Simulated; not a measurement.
# AlGaH (quartet): one geometry, many settings at distance Al1–H3 = 2.900 Å

Aim: run AlGaH (quartet) at one geometry under a spread of methods and options, and see what each costs and gives.

Method: the settings change from run to run; program: unnamed code, Gaussian basis.

32 further runs of the same task are left out: 25 that didn't finish, 7 set aside as unsound or not needed.

## Step 1: The geometry

The geometry derives from a PBE0/def2-TZVP stationary point (not a proven minimum). One bond is set to the value named and the two fragments are kept rigid. No spin-orbit coupling is included. The filled d shell of Ga may be among the frozen orbitals whatever the setting's name suggests; the logs give the count.

3 atoms, charge 0, spin multiplicity 4.

Atoms are counted from 1 here; the program's logs count them from 0.

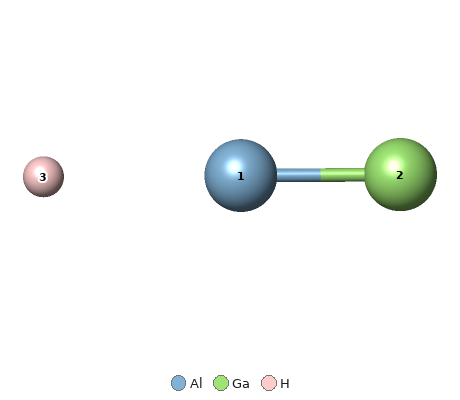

The structure; aluminium light blue, gallium green, hydrogen pink; atoms are numbered from 1 in the order of the file.

## Step 2: HF/6-31G

Input file in.yaml:

```yaml
crystal:
  periodic: [false, false, false]
  atoms:
    - {symbol: Al, position_ang: [0.000000, 0.000000, -0.185467]}
    - {symbol: Ga, position_ang: [0.000000, 0.000000, -2.529067]}
    - {symbol: H, position_ang: [0.000000, 0.000000, 2.714533]}
basis:
  gaussian: {orbitals: 6-31G, fitting: {mean_field: def2-universal-jkfit}}
magnetization: {spin_polarized: true, initial_magnetization: 3}
hamiltonian: {xc: hf}
accuracy: high
scf: {lower_state_search: off}
output: {forces: true, orbitals: {seedname: orbitals}}
```

Command:

```bash
> dft run in.yaml --threads 1 --pin off --events-out ev --progress --plain --max-ram 2393MiB
```

Output:

```text
Functional definition: HF
  name "HF"
  cite "Fock, Z. Phys. 61, 126 (1930) doi:10.1007/BF01340294"
  parent pbe
  exchange = exact_x
  correlation = 0
these checks for a lower state are left out or cut short: stability, starts, cluster_reference, orbital_swaps, neighbouring_geometries, increment
412 factors; integrals over basis functions are off by at most 1.5e-1 eV
mean field evaluation 1: about -58918.8165 eV, gradient 4.7e0 eV
mean field evaluation 2: about -58919.2862 eV, gradient 2.6e0 eV
mean field evaluation 4: about -58919.4803 eV, gradient 6.4e-1 eV
mean field evaluation 8: about -58919.5862 eV, gradient 2.9e-1 eV
mean field -58919.59985110 eV, -2165.2553573889 hartree, gradient 1.0e-8 eV, S^2 4.131303; 0 other end points of the search recorded, 0 dependent functions left out
the calculation of the forces begins
reference -58919.59985110 eV, -2165.2553573889 hartree; 24, 21 occupied and 20, 23 virtual orbitals, 412 factors
Total energy: -58919.59985110 eV, -2165.2553573889 hartree
Atom 0 at     0.000000     0.000000    -0.185467 Å, force    -0.000000     0.000000     1.418199 eV/Å
Atom 1 at     0.000000     0.000000    -2.529067 Å, force     0.000000    -0.000000    -1.136849 eV/Å
Atom 2 at     0.000000     0.000000     2.714533 Å, force    -0.000000     0.000000    -0.281350 eV/Å
Dipole moment:     0.000000    -0.000000     0.020447 e Å
Checks for a lower state left out: stability, starts, cluster_reference, orbital_swaps, neighbouring_geometries, increment
```

It took 2.6 s on 1 thread of Intel Xeon at 2.50GHz, shared host.

From the report: ⟨S²⟩ of the determinant 4.131 (pure quartet: 3.75).

## Step 3: CISDT/6-31G

Input file in.yaml:

```yaml
crystal:
  periodic: [false, false, false]
  atoms:
    - {symbol: Al, position_ang: [0.000000, 0.000000, -0.185467]}
    - {symbol: Ga, position_ang: [0.000000, 0.000000, -2.529067]}
    - {symbol: H, position_ang: [0.000000, 0.000000, 2.714533]}
basis:
  gaussian: {orbitals: 6-31G}
magnetization: {spin_polarized: false, initial_magnetization: 3}
correlation: {active_space: {ras: {orbitals: [2, 3, 20], electrons: 7, max_holes: 3, max_particles: 3}, fixed_orbitals: true}}
scf: {lower_state_search: off}
```

Same command.

Output:

```text
Functional definition: HF
  name "HF"
  cite "Fock, Z. Phys. 61, 126 (1930) doi:10.1007/BF01340294"
  parent pbe
  exchange = exact_x
  correlation = 0
these checks for a lower state are left out or cut short: stability, starts, cluster_reference, orbital_swaps, neighbouring_geometries, increment
420 factors; integrals over basis functions are off by at most 1.6e-4 eV
mean field evaluation 1: about -58918.5633 eV, gradient 5.0e0 eV
mean field evaluation 2: about -58918.5785 eV, gradient 5.0e0 eV
mean field evaluation 4: about -58919.3327 eV, gradient 1.5e0 eV
mean field evaluation 8: about -58919.3584 eV, gradient 3.0e-1 eV
mean field -58919.36067212 eV, -2165.2465677235 hartree, gradient 1.1e-6 eV, S^2 3.750000; 0 other end points of the search recorded, 0 dependent functions left out
reference -58919.36067212 eV, -2165.2465677235 hartree; 24, 21 occupied and 20, 23 virtual orbitals, 420 factors
state -58921.76377852 eV, -2165.3348802547 hartree
Total energy: -58921.76377852 eV, -2165.3348802547 hartree
Checks for a lower state left out: stability, starts, cluster_reference, orbital_swaps, neighbouring_geometries, increment
```

Wall time 25 s (1 thread of Intel Xeon at 2.50GHz, shared host).

From the report: 84,857 determinants.

## Step 4: MP2 on ROHF/6-31G

in.yaml: that of step 3 with these lines changed.

```diff
@@ -9,3 +9,2 @@
 magnetization: {spin_polarized: false, initial_magnetization: 3}
-correlation: {active_space: {ras: {orbitals: [2, 3, 20], electrons: 7, max_holes: 3, max_particles: 3}, fixed_orbitals: true}}
-scf: {lower_state_search: off}
+correlation: {method: mp2, electrons: all}
```

Same command.

Output, shortened:

```text
Functional definition: HF
  name "HF"
  cite "Fock, Z. Phys. 61, 126 (1930) doi:10.1007/BF01340294"
  parent pbe
[...]
420 factors; integrals over basis functions are off by at most 1.6e-4 eV
[...]
mean field -58919.36067212 eV, -2165.2465677235 hartree, gradient 1.1e-6 eV, S^2 3.750000; 11 other end points of the search recorded, 0 dependent functions left out
[...]
reference -58919.36067212 eV, -2165.2465677235 hartree; 24, 21 occupied and 20, 23 virtual orbitals, 420 factors
second order -7.74650338 eV of doubles, -0.03837468 eV of singles
Total energy: -58927.14555018 eV, -2165.5326567154 hartree
```

Run time: 21 s. Hardware: 1 thread of Intel Xeon at 2.50GHz, shared host.

## Step 5: CCSD(T) on ROHF/def2-SVP

in.yaml: that of step 4 with these lines changed.

```diff
@@ -7,4 +7,5 @@
 basis:
-  gaussian: {orbitals: 6-31G}
+  gaussian: {orbitals: def2-SVP, fitting: {mean_field: def2-universal-jkfit}}
 magnetization: {spin_polarized: false, initial_magnetization: 3}
-correlation: {method: mp2, electrons: all}
+correlation: {method: ccsd_t, electrons: outside_noble_gas}
+scf: {lower_state_search: off}
```

The command is unchanged.

Output, shortened:

```text
Functional definition: HF
  name "HF"
  cite "Fock, Z. Phys. 61, 126 (1930) doi:10.1007/BF01340294"
  parent pbe
[...]
412 factors; integrals over basis functions are off by at most 5.6e-1 eV
[...]
mean field -58919.94299182 eV, -2165.2679675775 hartree, gradient 1.5e-6 eV, S^2 3.750000; 0 other end points of the search recorded, 0 dependent functions left out
19 core orbitals not correlated: weight in the atoms' cores, before any rotation towards them, 0.999 or more for the frozen orbitals, at most 0.000 for the correlated occupied ones
reference -58919.94299182 eV, -2165.2679675775 hartree; 5, 2 occupied and 31, 34 virtual orbitals, 412 factors
second order -2.47508314 eV of doubles, -0.06128965 eV of singles
cycle   1  -2.96656770 eV  change   -4.3e-1 eV  update   8.1e-2
[...]
cycle  15  -3.20161173 eV  change   -1.8e-6 eV  update   8.1e-6
perturbative correction -0.19101811 eV, -0.0070197862 hartree
Total energy: -58923.33562166 eV, -2165.3926444246 hartree
Checks for a lower state left out: stability, starts, cluster_reference, orbital_swaps, neighbouring_geometries, increment
```

Run time: 2.9 s. Hardware: 1 thread of Intel Xeon at 2.50GHz, shared host.

From the report: correlation -3.3926 eV; T1 0.043; largest double amplitude 0.15.

## Step 6: HF/6-31G

Input file in.yaml:

```yaml
crystal:
  periodic: [false, false, false]
  atoms:
    - {symbol: Al, position_ang: [0.000000, 0.000000, -0.185467]}
    - {symbol: Ga, position_ang: [0.000000, 0.000000, -2.529067]}
    - {symbol: H, position_ang: [0.000000, 0.000000, 2.714533]}
basis:
  gaussian: {orbitals: 6-31G}
magnetization: {spin_polarized: true, initial_magnetization: 3}
hamiltonian: {xc: hf}
scf: {lower_state_search: light}
output: {orbitals: {seedname: orbitals}}
```

Same command.

Output, shortened:

```text
Functional definition: HF
  name "HF"
  cite "Fock, Z. Phys. 61, 126 (1930) doi:10.1007/BF01340294"
  parent pbe
[...]
420 factors; integrals over basis functions are off by at most 1.6e-4 eV
[...]
mean field -58919.60434490 eV, -2165.2555225328 hartree, gradient 9.7e-6 eV, S^2 4.131265; 6 other end points of the search recorded, 0 dependent functions left out
reference -58919.60434490 eV, -2165.2555225328 hartree; 24, 21 occupied and 20, 23 virtual orbitals, 420 factors
Total energy: -58919.60434490 eV, -2165.2555225328 hartree
```

Wall time 12 s (1 thread of Intel Xeon at 2.50GHz, shared host).

From the report: ⟨S²⟩ of the determinant 4.131 (pure quartet: 3.75).

## Step 7: MRCISD+Q(3,7)/6-31G

Input file in.yaml:

```yaml
crystal:
  periodic: [false, false, false]
  atoms:
    - {symbol: Al, position_ang: [0.000000, 0.000000, -0.185467]}
    - {symbol: Ga, position_ang: [0.000000, 0.000000, -2.529067]}
    - {symbol: H, position_ang: [0.000000, 0.000000, 2.714533]}
basis:
  gaussian: {orbitals: 6-31G}
magnetization: {spin_polarized: false, initial_magnetization: 3}
correlation: {method: fic_mrcisd_q, electrons: outside_noble_gas, active_space: {window: {electrons: 3, orbitals: 7}}}
```

Launched as before.

Output, shortened:

```text
Functional definition: HF
  name "HF"
  cite "Fock, Z. Phys. 61, 126 (1930) doi:10.1007/BF01340294"
  parent pbe
[...]
420 factors; integrals over basis functions are off by at most 1.6e-4 eV
[...]
mean field -58919.36067212 eV, -2165.2465677235 hartree, gradient 1.1e-6 eV, S^2 3.750000; 11 other end points of the search recorded, 0 dependent functions left out
reference -58919.36067212 eV, -2165.2465677235 hartree; 24, 21 occupied and 20, 23 virtual orbitals, 420 factors
state -58919.58584396 eV, -2165.2548426357 hartree
contracted CI cycle   1: correlation 0.00000000 eV, 0.0000000000 hartree, residual 6.80e0 eV
contracted CI cycle   2: correlation -1.80536852 eV, -0.0663460693 hartree, residual 2.09e0 eV
contracted CI cycle   3: correlation -2.00216515 eV, -0.0735782123 hartree, residual 8.05e-1 eV
contracted CI cycle   4: correlation -2.03122642 eV, -0.0746461942 hartree, residual 3.29e-1 eV
contracted CI cycle   5: correlation -2.03646373 eV, -0.0748386616 hartree, residual 1.70e-1 eV
contracted CI cycle   6: correlation -2.03795082 eV, -0.0748933111 hartree, residual 1.04e-1 eV
contracted CI cycle   7: correlation -2.03847493 eV, -0.0749125720 hartree, residual 5.58e-2 eV
contracted CI cycle   8: correlation -2.03860881 eV, -0.0749174919 hartree, residual 2.80e-2 eV
contracted CI cycle   9: correlation -2.03863893 eV, -0.0749185988 hartree, residual 1.28e-2 eV
contracted CI cycle  10: correlation -2.03864433 eV, -0.0749187973 hartree, residual 5.06e-3 eV
contracted CI cycle  11: correlation -2.03864514 eV, -0.0749188271 hartree, residual 1.79e-3 eV
contracted CI cycle  12: correlation -2.03864524 eV, -0.0749188306 hartree, residual 5.88e-4 eV
state -58919.58584396 eV, -2165.2548426357 hartree; corrected -58921.91269744 eV, -2165.3403529241 hartree
Total energy: -58921.91269744 eV, -2165.3403529241 hartree
```

Run time: 56 s. Hardware: 1 thread of Intel Xeon at 2.50GHz, shared host.

From the report: 9 determinants; active occupations 1.00, 0.97, 0.97, 0.03, 0.03, 0.00, 0.00.

(Continued in part 2 of 2.)
